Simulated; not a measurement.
# What SrNbO3 (Pm-3m) distorts into

Wanted: the energy along a soft mode of SrNbO3 (Pm-3m) and the structure at the end.

Program: an electronic-structure code. Level of theory: DFT PBEsol, scalar-relativistic, plane waves, PAW; PAW set soft_1. Results are calculated unless marked as measured.

**1. Set-up**

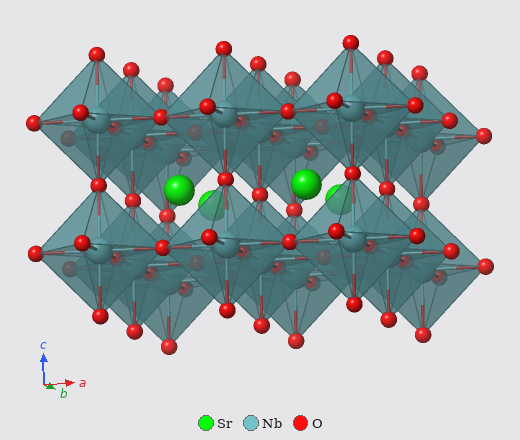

Start, viewed slightly off an axis; strontium green, niobium teal, oxygen red. 2×2×1 cells are drawn. Some periodic images of atoms are drawn too.

**2. The dispersion**

The cell comes from relaxations at this level that are not shown. Stability and thermal properties need the whole zone. Linear response on a 4×4×4 q mesh gives force constants as far as a supercell of that size would.

input.yaml

```yaml
crystal:
  lattice:
    - [4.0179897552, 0.0, 0.0]
    - [0.0, 4.0179897552, 0.0]
    - [0.0, 0.0, 4.0179897552]
  atoms:
    - { symbol: Sr, position: [0.5, 0.5, 0.5] }
    - { symbol: Nb, position: [0.0, 0.0, 0.0] }
    - { symbol: O, position: [0.0, 0.5, 0.0] }
    - { symbol: O, position: [0.0, 0.0, 0.5] }
    - { symbol: O, position: [0.5, 0.0, 0.0] }
kpoints:
  mp_grid: { grid: [12, 12, 12] }
hamiltonian:
  xc: pbesol
  pseudopotentials: { kind: paw, paw: { folder: soft_1 }, xc_functional: pbe }
scf:
  occupations: { method: methfessel_paxton, width: 0.2 }
output:
  eigenvalues: true
phonons:
  method: dfpt
  qmesh: [4, 4, 4]
  temperatures: { t_max: 1000, t_step: 50 }
  qpath:
    path:
      - [[0.0, 0.0, 0.0], [0.0, 0.5, 0.0], [0.5, 0.5, 0.0], [0.0, 0.0, 0.0], [0.5, 0.5, 0.5], [0.0, 0.5, 0.0]]
      - [[0.5, 0.5, 0.5], [0.5, 0.5, 0.0]]
    npoints: 10
```

Launch:

```sh
dft run input.yaml --threads 4 --pin off --max-ram 10240MiB --backend cpu --events-out ev --progress --plain --runs-dir out
```

Numbers of over 12 decimals in the logs are rounded to 6 here.

Output:

```text
Engine: dft, x86_64-unknown-linux-gnu
Pseudopotentials: kind: paw
Pseudopotential: Sr, paw, valence charge 10, recommended cutoff 420 eV (normal), soft_1/Sr.paw
Pseudopotential: Nb, paw, valence charge 13, recommended cutoff 420 eV (normal), soft_1/Nb.paw
Pseudopotential: O, paw, valence charge 6, recommended cutoff 420 eV (normal), soft_1/O.paw
Functional definition: PBEsol
  exchange = pbesol_x
  correlation = pbesol_c
Crystal: 5 atoms, lattice volume = 64.867 Å³
Basis set: ecut = 420 eV, 1309 PW (Γ), exchange–correlation on 54×54×54 points (8 copies of the dense FFT grid, shifted against one another)
Bands: 26, of which v1, the nominal top of the filled ones, is band 21 counted from 1 (20 counted from 0)
Symmetry: 48 space group operations
k-points: 84 of 1728
Non-local potential: Sr, projectors of the file, l = 0: 3, l = 1: 2, l = 2: 2
Non-local potential: Nb, projectors of the file, l = 0: 3, l = 1: 2, l = 2: 2, l = 3: 1
Non-local potential: O, projectors of the file, l = 0: 2, l = 1: 2, l = 2: 1
PAW form: soft (Blöchl's): semilocal exchange-correlation on the pseudo side does not see the compensation charge
PAW frozen core: Sr, regenerated for the run's functional, and the local potential with it (the file was generated under x = pbe(κ = 0.804, μ = 0.219515), c = pbe(β = 0.066725))
PAW frozen core: Nb, regenerated for the run's functional, and the local potential with it (the file was generated under x = pbe(κ = 0.804, μ = 0.219515), c = pbe(β = 0.066725))
PAW frozen core: O, regenerated for the run's functional, and the local potential with it (the file was generated under x = pbe(κ = 0.804, μ = 0.219515), c = pbe(β = 0.066725))
PAW one-centre angular grid: Sr, 110 points (default); XC on 64 Gauss nodes
PAW one-centre angular grid: Nb, 590 points (default); XC on 64 Gauss nodes
PAW one-centre angular grid: O, 110 points (default); XC on 64 Gauss nodes
Initial density: superposition of atomic densities (chi_scale 0.1, normalization cell, long waves kept (reshape's long-wave potential 0.00 eV rms))
Initial wavefunctions: pseudopotential atomic-orbital guess
Functional: x = pbesol(κ = 0.804, μ = 0.123457), c = pbesol(β = 0.046)
SCF iter   1: F=—  HF=-9677.812092 eV  |F-HF|=—  |Δ(HF+E_count)|=         —  Δρ=5.71e-2  dr2=2.37e0  ethr=3.10e-3  ⟨swp⟩=7.2  Hψ=26855  notcnv=0
automatic band count: the SCF goes on with 31 bands, as 26 were too few: the levels above may hold too much charge
preconditioner: auto → Kerker (q_TF=auto, 2.527 Å⁻¹)  [metal: Δε(μ)=0.063 eV  Ē_g=14.857 eV  σ=0.200 eV  W_gap=0.26  n_scr=18 (ndim 8)  ℏωp=25.7 eV  f_vac=0.000  D(μ)=1.43/eV (n_scr^D=6)]
SCF iter   2: F=—  HF=-9677.450751 eV  |F-HF|=—  |Δ(HF+E_count)|=   3.61e-1  S|Δr|=    0.00e0  Δρ=3.25e-2  dr2=8.62e-1  ethr=3.10e-3  ⟨swp⟩=2.1  Hψ=3968  notcnv=0  defer=151
SCF iter   3: F=—  HF=-9677.223089 eV  |F-HF|=—  |Δ(HF+E_count)|=   2.28e-1  S|Δr|=    0.00e0  Δρ=6.21e-3  dr2=3.49e-2  ethr=2.10e-3  ⟨swp⟩=2.4  Hψ=4675  notcnv=0  defer=153
SCF iter   4: F=—  HF=-9677.217608 eV  |F-HF|=—  |Δ(HF+E_count)|=   5.48e-3  S|Δr|=    0.00e0  Δρ=1.99e-3  dr2=2.75e-3  ethr=8.51e-5  ⟨swp⟩=2.4  Hψ=4294  notcnv=0  defer=149
SCF iter   5: F=—  HF=-9677.217710 eV  |F-HF|=—  |Δ(HF+E_count)|=   1.02e-4  S|Δr|=    0.00e0  Δρ=1.70e-3  dr2=1.35e-3  ethr=6.72e-6  ⟨swp⟩=2.6  Hψ=3879  notcnv=0  defer=149
SCF iter   6: F=—  HF=-9677.217428 eV  |F-HF|=—  |Δ(HF+E_count)|=   2.82e-4  S|Δr|=    0.00e0  Δρ=2.61e-4  dr2=3.32e-5  ethr=3.29e-6  ⟨swp⟩=2.0  Hψ=3302  notcnv=0  defer=149
SCF iter   7: F=—  HF=-9677.217446 eV  |F-HF|=—  |Δ(HF+E_count)|=   1.73e-5  S|Δr|=    0.00e0  Δρ=6.94e-5  dr2=3.61e-6  ethr=8.10e-8  ⟨swp⟩=2.4  Hψ=3690  notcnv=0  defer=149
SCF iter   8: F=—  HF=-9677.217447 eV  |F-HF|=—  |Δ(HF+E_count)|=   1.82e-6  S|Δr|=    0.00e0  Δρ=1.32e-5  dr2=1.33e-7  ethr=8.81e-9  ⟨swp⟩=2.3  Hψ=3681  notcnv=0  defer=151
SCF iter   9: F=—  HF=-9677.217447 eV  |F-HF|=—  |Δ(HF+E_count)|=   9.93e-8  S|Δr|=    0.00e0  Δρ=3.41e-6  dr2=1.22e-8  ethr=3.24e-10  ⟨swp⟩=2.3  Hψ=3701  notcnv=0  defer=151
SCF iter  10: F=—  HF=-9677.217447 eV  |F-HF|=—  |Δ(HF+E_count)|=   4.36e-9  S|Δr|=    0.00e0  Δρ=9.62e-7  dr2=6.29e-10  ethr=2.98e-11  ⟨swp⟩=2.5  Hψ=3709  notcnv=0  defer=151
SCF iter  11: F=-9677.217447 eV  HF=-9677.217447 eV  |F-HF|=7.28e-12  |Δ(HF+E_count)|=  2.35e-10  S|Δr|=    0.00e0  Δρ=1.47e-7  dr2=9.70e-12  ethr=1.00e-12  ⟨swp⟩=12.6  Hψ=16268  notcnv=0
SCF 1 converged in 11 iterations: F = -9677.217447 eV  dr2 = 9.70e-12
  greatest PAW one-centre occupation: 0.998 electrons in one spin orbital (limit 2), on the Nb atom at site 1 (counted from 0), in its partial waves of l = 0
phonons: the bands overlap, so this run is a metal and interpolates without the dipole-dipole term. If the crystal is really an insulator or semiconductor, its LO-TO splitting is missing
NSCF: frozen V_eff on 84 k-points
NSCF: frozen V_eff on 343 k-points
DFPT response loops at q = (0, 0, 0) (fractional): preconditioner auto → Kerker (q_TF=auto, 2.527 Å⁻¹) (partly filled bands, converged f_vac=0.001); β = 1.00, the filter's whole step (`scf.mixing.beta` (0.50) is not read by the response loops under this deck's `scf.mixing.preconditioner`; to damp them name `kerker` or `kerker_dos`, under which they read `scf.mixing.beta`, and type it under 1.00, their step now; both keys bind the ground state too); Broyden in place of MSR1
NSCF: frozen V_eff on 1176 k-points
DFPT response loops at q = (0, 0, 0.25) (fractional): mixed as the last ones told, above
NSCF: frozen V_eff on 686 k-points
DFPT response loops at q = (0, 0, -0.5) (fractional): mixed as the last ones told, above
NSCF: frozen V_eff on 2016 k-points
DFPT response loops at q = (0, 0.25, 0.25) (fractional): mixed as the last ones told, above
NSCF: frozen V_eff on 1176 k-points
DFPT response loops at q = (0, 0.25, -0.5) (fractional): mixed as the last ones told, above
NSCF: frozen V_eff on 686 k-points
DFPT response loops at q = (0, -0.5, -0.5) (fractional): mixed as the last ones told, above
NSCF: frozen V_eff on 3456 k-points
DFPT response loops at q = (0.25, 0.25, 0.25) (fractional): mixed as the last ones told, above
NSCF: frozen V_eff on 2016 k-points
DFPT response loops at q = (0.25, 0.25, -0.5) (fractional): mixed as the last ones told, above
NSCF: frozen V_eff on 1176 k-points
DFPT response loops at q = (0.25, -0.5, -0.5) (fractional): mixed as the last ones told, above
NSCF: frozen V_eff on 686 k-points
DFPT response loops at q = (-0.5, -0.5, -0.5) (fractional): mixed as the last ones told, above
SCF converged after 11 iterations
Stability not checked: this state was not tested for a lower state beside it, because cold or Methfessel-Paxton smearing, or corrected tetrahedra, fill the levels in a way that the test cannot read (fill_not_monotonic; see scf.lower_state_search)
Free energy (F): -9677.217447 eV
Harris-Foulkes:  -9677.217447 eV  (|F-HF|=7.28e-12)
Internal energy: -9677.220363 eV  (E = F + TS)
E sigma→0 (E₀):  -9677.218176 eV
Entropy (-TS):   0.002915 eV (0.583 meV/atom)
Fermi energy:    13.704802 eV
Step filling:    the computed levels leave a gap of 0.0290 eV = 0.1 smearing widths at the electron count; against every level under it full and every level over it empty, smearing changes F+E_penalty+E_count by +0.993 meV and its σ→0 estimate by +0.264 meV
--- Per-component energies (eV) ---
  E_band       = -160.102300
  E_kinetic    = 1114.458775
  E_local      = -2393.558143  (includes V_loc(G=0)·N_el)
  E_nonlocal   = 484.896673
  E_hartree    = 777.597853
  E_xc         = -553.106488
  E_vxc        = -631.133739  (∫ρ·V_xc dr)
  E_paw        = -6135.912442  (= ΣΔE_a)
  E_vpaw       = -289.963817  (= ΣTr[D̂ρ^β])
  E_aug_tail   = 0.002275  (compensation charges beyond the density's cutoff)
  E_ewald      = -2972.027787
  E_core_change = 0.428921  (= ΣΔE_core)
  E_smearing   = 0.002915  (= −TS)
  E_closure    = -0.000000  (closes the sum)
  Σ components = -9677.217447   (vs F -9677.217447, Δ=0.00e0)
--- Band table (eV; the first three rows and the last of 84) ---
  k-point 0: bands = [... 17 lower, 9.5727, 9.5727, 9.5727, 12.3868, 12.3868, 12.3868, 15.2652, 15.2652, ... 6 higher]
  k-point 1: bands = [... 17 lower, 9.3154, 9.5383, 9.5383, 12.4051, 12.5895, 12.5895, 15.3649, 15.3810, ... 6 higher]
  k-point 2: bands = [... 17 lower, 8.7495, 9.4766, 9.4766, 12.4563, 13.1034, 13.1034, 15.6423, 15.6955, ... 6 higher]
  k-point 83: bands = [... 17 lower, 9.9677, 9.9677, 9.9677, 16.3855, 16.3855, 16.3855, 16.5752, 16.5752, ... 6 higher]
--- Phonons (Γ-DFPT): 4 representative perturbations + reference (Σ response iterations 12) ---
  ASR residual: 3.270e-4 → 0.000e0 eV/Å²; symmetrization residual: 3.423e-6 eV/Å²
  ASR residual per site (eV/Å²): 2.67e-4 3.27e-4 2.35e-4 2.35e-4 2.35e-4
  Γ frequencies (cm⁻¹): 0.00 0.00 0.00 88.68 88.68 88.68 290.53 290.53 290.53 360.02 360.02 360.02 618.14 618.14 618.14
--- Phonons (arbitrary-q DFPT): 10 irreducible q on the 4×4×4 mesh ---
  q = [0.0000, 0.0000, 0.0000] (star 1, of the zone-centre solve; hermiticity 2.95e-7, symmetrization 6.43e-14): -0.00 0.00 0.00 88.68 88.68 88.68 290.53 290.53 290.53 360.02 360.02 360.02 618.14 618.14 618.14
  q = [0.0000, 0.0000, 0.2500] (star 6, 9 solved perturbations in 4536 linear systems a pass and spin channel, the states on 588 of 1728 k-point pairs; hermiticity 4.17e-7, symmetrization 6.95e-14): 57.51 57.51 96.28 96.28 105.53 178.79 278.56 278.56 302.54 343.53 343.53 414.64 610.83 610.83 650.58
  q = [0.0000, 0.0000, -0.5000] (star 3, 9 solved perturbations in 2646 linear systems a pass and spin channel, the states on 343 of 1728 k-point pairs; hermiticity 1.95e-7, symmetrization 1.51e-10): 70.51 70.51 110.56 110.56 130.57 226.10 273.13 273.13 311.58 337.32 337.32 458.33 603.19 603.19 635.13
  q = [0.0000, 0.2500, 0.2500] (star 12, 9 solved perturbations in 7686 linear systems a pass and spin channel, the states on 1008 of 1728 k-point pairs; hermiticity 2.50e-7, symmetrization 1.72e-14): 66.66 79.09 102.29 116.96 147.82 197.56 235.06 277.80 317.34 333.47 375.08 411.92 603.39 643.37 656.25
  q = [0.0000, 0.2500, -0.5000] (star 12, 15 solved perturbations on 588 of 1728 k-point pairs; hermiticity 2.45e-7, symmetrization 1.53e-10): 69.41 81.43 106.55 133.18 137.39 200.59 248.18 279.43 304.79 358.71 370.75 442.97 595.54 639.36 678.97
  q = [0.0000, -0.5000, -0.5000] (star 3, 9 solved perturbations in 2646 linear systems a pass and spin channel, the states on 343 of 1728 k-point pairs; hermiticity 3.25e-7, symmetrization 1.58e-10): -95.32 69.59 92.08 92.08 159.85 244.17 244.17 286.28 286.28 403.70 403.70 407.05 587.85 640.41 709.85
  q = [0.2500, 0.2500, 0.2500] (star 8, 4 solved perturbations in 4536 linear systems a pass and spin channel, the states on 1728 of 1728 k-point pairs; hermiticity 1.37e-7, symmetrization 1.48e-13): 81.82 81.82 91.96 147.51 147.51 186.94 227.86 290.93 290.93 366.45 366.45 406.79 642.48 642.48 661.57
  q = [0.2500, 0.2500, -0.5000] (star 12, 9 solved perturbations in 7686 linear systems a pass and spin channel, the states on 1008 of 1728 k-point pairs; hermiticity 1.78e-7, symmetrization 1.53e-10): 81.09 84.73 97.80 134.21 135.75 158.93 238.02 291.10 306.10 372.64 375.91 430.41 645.00 652.79 702.85
  q = [0.2500, -0.5000, -0.5000] (star 6, 9 solved perturbations in 4536 linear systems a pass and spin channel, the states on 588 of 1728 k-point pairs; hermiticity 2.48e-7, symmetrization 1.56e-10): -94.50 84.93 94.78 94.78 138.01 138.01 248.81 311.95 311.95 400.86 400.86 402.01 659.27 673.40 739.05
  q = [-0.5000, -0.5000, -0.5000] (star 1, 4 solved perturbations in 931 linear systems a pass and spin channel, the states on 343 of 1728 k-point pairs; hermiticity 9.55e-9, symmetrization 1.72e-10): -92.04 -92.04 -92.04 97.48 97.48 97.48 319.82 319.82 319.82 396.89 396.89 396.89 691.65 691.65 771.79
  sum rule: each row above includes the acoustic sum rule's correction from the zone centre's row sums; it moved no ω² by more than (2.00 cm⁻¹)²
  mesh force constants: q→R imaginary residual 1.03e-18; ASR residual 3.270e-4 → 0.000e0 eV/Å²; symmetrization residual 2.487e-14 eV/Å²
  interpolated dispersion: 62 rows × 15 modes
  density of states and harmonic sums: on the 16×16×16 q-mesh, interpolated from the force constants of a 4×4×4 supercell (no non-analytic term)
  largest difference from the sums on the solved wave vectors: F 1.22e-2 eV, S 1.31e-5 and C_V 5.16e-6 eV/K
  zero-point energy: 0.285386 eV/cell   skipped modes (ω ≤ 0): 54, of them read as no rigid motion or as one in doubt: 51 (2.227e-1 modes/cell left out, lowest -95.32 cm⁻¹)   left out of the sums: 1.49e-2 of the cell's modes: C_V's classical limit lies that fraction below 3 k_B per atom; for a crystal, a wire or a layer, F and S can be off by more, and a phonons.interpolated_qmesh denser along its periods is the remedy for the sampling
```

The job ended after 15 min (4 threads of Intel Xeon 6975P-C (Granite Rapids), shared host; peak memory 5.9 GiB; 57 min of CPU time).

Numbers from this step:

```yaml
volume_per_atom: 12.97 Å³
gap_on_the_k_mesh: 0 eV
sum_rule_residual_before_enforcement: 3.27e-4 eV/Å²
lowest_frequency_on_the_path: -95.32 cm⁻¹
point_group: m-3m
highest_frequency_on_the_path_or_at_a_solved_wavevector: 771.8 cm⁻¹
highest_optical_mode_at_the_zone_centre_no_lo_to_term: 618.1 cm⁻¹
lowest_optical_zone_centre_mode: 88.68 cm⁻¹
lowest_mode_on_the_q_mesh_acoustic_modes_at_gamma_apart: -95.32 cm⁻¹
```

Frequencies (cm⁻¹) solved at each irreducible wavevector; negative means imaginary. Frequencies by wavevector, by row:

| q in reciprocal lattice units | star | mode 1 | mode 2 | mode 3 | mode 4 | mode 13 | mode 14 | mode 15 |
| --- | --- | --- | --- | --- | --- | --- | --- | --- |
| 0 0 0 | 1 | 0 | 0 | 0 | 88.7 | 618.1 | 618.1 | 618.1 |
| 0 0 0.25 | 6 | 57.5 | 57.5 | 96.3 | 96.3 | 610.8 | 610.8 | 650.6 |
| 0 0 -0.5 | 3 | 70.5 | 70.5 | 110.6 | 110.6 | 603.2 | 603.2 | 635.1 |
| 0 0.25 0.25 | 12 | 66.7 | 79.1 | 102.3 | 117 | 603.4 | 643.4 | 656.2 |
| 0 0.25 -0.5 | 12 | 69.4 | 81.4 | 106.5 | 133.2 | 595.5 | 639.4 | 679 |
| 0 -0.5 -0.5 | 3 | -95.3 | 69.6 | 92.1 | 92.1 | 587.9 | 640.4 | 709.9 |
| 0.25 0.25 0.25 | 8 | 81.8 | 81.8 | 92 | 147.5 | 642.5 | 642.5 | 661.6 |
| 0.25 0.25 -0.5 | 12 | 81.1 | 84.7 | 97.8 | 134.2 | 645 | 652.8 | 702.9 |
| 0.25 -0.5 -0.5 | 6 | -94.5 | 84.9 | 94.8 | 94.8 | 659.3 | 673.4 | 739 |
| -0.5 -0.5 -0.5 | 1 | -92 | -92 | -92 | 97.5 | 691.6 | 691.6 | 771.8 |

Interpolated from a 4×4×4 q mesh. The phonon branches at the labelled points (cm⁻¹):

| point | branch 1 | branch 2 | branch 3 | branch 4 | branch 12 | branch 13 | branch 14 | branch 15 |
| --- | --- | --- | --- | --- | --- | --- | --- | --- |
| Γ | 0 | 0 | 0 | 89 | 360 | 618 | 618 | 618 |
| X | 70 | 70 | 111 | 111 | 458 | 603 | 603 | 635 |
| M | -95 | 70 | 92 | 92 | 407 | 588 | 640 | 710 |
| Γ | 0 | 0 | 0 | 89 | 360 | 618 | 618 | 618 |
| R | -92 | -92 | -92 | 98 | 397 | 692 | 692 | 772 |
| X | 70 | 70 | 111 | 111 | 458 | 603 | 603 | 635 |
| jump to R | -92 | -92 | -92 | 98 | 397 | 692 | 692 | 772 |
| M | -95 | 70 | 92 | 92 | 407 | 588 | 640 | 710 |

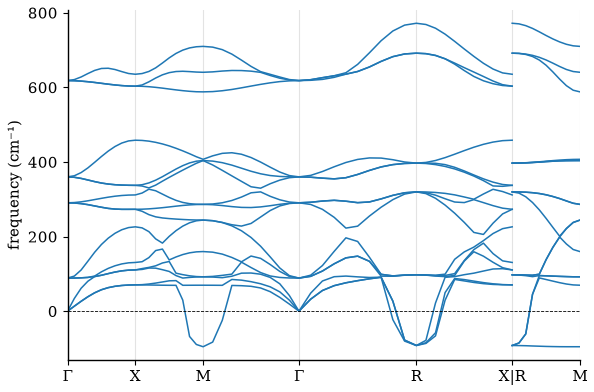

Phonon branches along the path.

Symmetry leaves 10 wavevectors to solve. The lowest mode among them, the acoustic zeros apart, lies at q = (0, -0.5, -0.5) and is imaginary, 95.3i cm⁻¹, so the energy falls along it.

**3. The mode frozen in, largest atomic shift 0 Å**

The mode followed lies at q = (-0.5, -0.5, -0.5) with frequency 92.0i cm⁻¹ and is 3-fold degenerate, one of the unstable modes though not the softest. At small amplitude the distorted cell has space group no. 74 by a symmetry search on the positions. The undistorted cell that holds it gives the zero of energy on the same k mesh.

System of this step: SrNbO3. The structure is cubic, space group Pm-3m (No. 221). The conventional cell has a = 4.018 Å, b = 4.018 Å, c = 4.018 Å, α = 90.00°, β = 90.00°, γ = 90.00°. Nearest to Sr lie 12 O at 2.84 Å. Nearest to Nb lie 6 O at 2.01 Å. Nearest to O lie 2 Nb at 2.01 Å and 4 Sr at 2.84 Å. Farther neighbours and most contacts between anions are not listed.

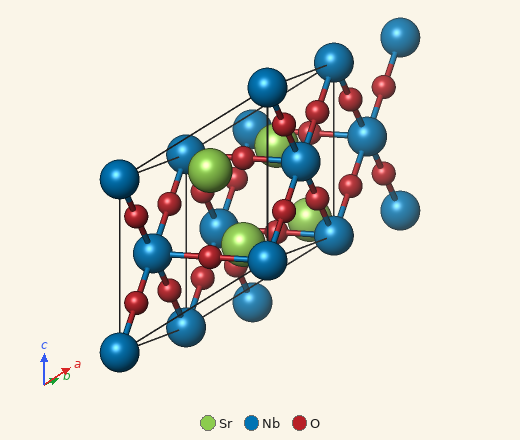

The cell of this step (strontium green, niobium blue, oxygen red). 1×2×1 cells are drawn. Some periodic images of atoms are drawn too.

input.yaml

```yaml
crystal:
  lattice:
    - [4.0179897552, 4.0179897552, 0.0]
    - [4.0179897552, 0.0, 4.0179897552]
    - [4.0179897552, 0.0, -4.0179897552]
  atoms:
    - { symbol: Sr, position: [0.5, 0.25, 0.75] }
    - { symbol: Sr, position: [0.5, 0.75, 0.25] }
    - { symbol: Nb, position: [0.0, 0.0, 0.0] }
    - { symbol: Nb, position: [0.0, 0.5, 0.5] }
    - { symbol: O, position: [0.5, 0.75, 0.75] }
    - { symbol: O, position: [0.5, 0.25, 0.25] }
    - { symbol: O, position: [0.0, 0.25, 0.75] }
    - { symbol: O, position: [0.0, 0.75, 0.25] }
    - { symbol: O, position: [0.0, 0.75, 0.75] }
    - { symbol: O, position: [0.0, 0.25, 0.25] }
kpoints:
  mp_grid: { grid: [10, 10, 10] }
hamiltonian:
  xc: pbesol
  pseudopotentials: { kind: paw, paw: { folder: soft_1 }, xc_functional: pbe }
scf:
  occupations: { method: methfessel_paxton, width: 0.2 }
output:
  forces: true
  stress: true
  eigenvalues: true
```

Output:

```text
[...]
Crystal: 10 atoms, lattice volume = 129.735 Å³
Basis set: ecut = 420 eV, 2637 PW (Γ), exchange–correlation on 80×80×80 points (8 copies of the dense FFT grid, shifted against one another)
Bands: 51, of which v1, the nominal top of the filled ones, is band 41 counted from 1 (40 counted from 0)
Symmetry: 96 space group operations
[...]
k-points: 47 of 1000
[...]
k-point 0: bands = [... 37 lower, 9.9691, 9.9691, 9.9691, 12.3860, 12.3860, 12.3860, 15.2658, 15.2658, ... 6 higher]
  k-point 1: bands = [... 37 lower, 9.8993, 9.8993, 9.9384, 12.5156, 12.5484, 12.5484, 15.3857, 15.3857, ... 6 higher]
  k-point 2: bands = [... 37 lower, 9.7144, 9.7144, 9.8493, 12.8625, 12.9430, 12.9430, 15.7297, 15.7297, ... 6 higher]
  k-point 46: bands = [... 37 lower, 9.1017, 9.1190, 9.5679, 13.5754, 14.3130, 15.1074, 15.1200, 15.2327, ... 6 higher]
[key lines of the parts left out:]
SCF converged after 8 iterations
Free energy (F): -19354.427831 eV
Fermi energy:    13.646529 eV
P = ⅓ Tr σ = 0.0218 GPa (0.218 kbar)
```

Wall time 2.6 s (4 threads); peak memory 0.65 GiB.

This step gave:

* pressure: 0.02185 GPa
* energy from the undistorted cell: 0 meV/atom

The run ends at a pressure of 0.02 GPa.

(Continued in part 2 of 3.)

[Logs are printed without paths, hosts, clocks, repeated set-up lines and the standing remarks that a program may print on its own settings, such as how far it seeks lower states.]

[Hosts, paths, dates, database ids (printed as entryN), source tags and the programs' standing remarks are cut or masked in the printed files.]
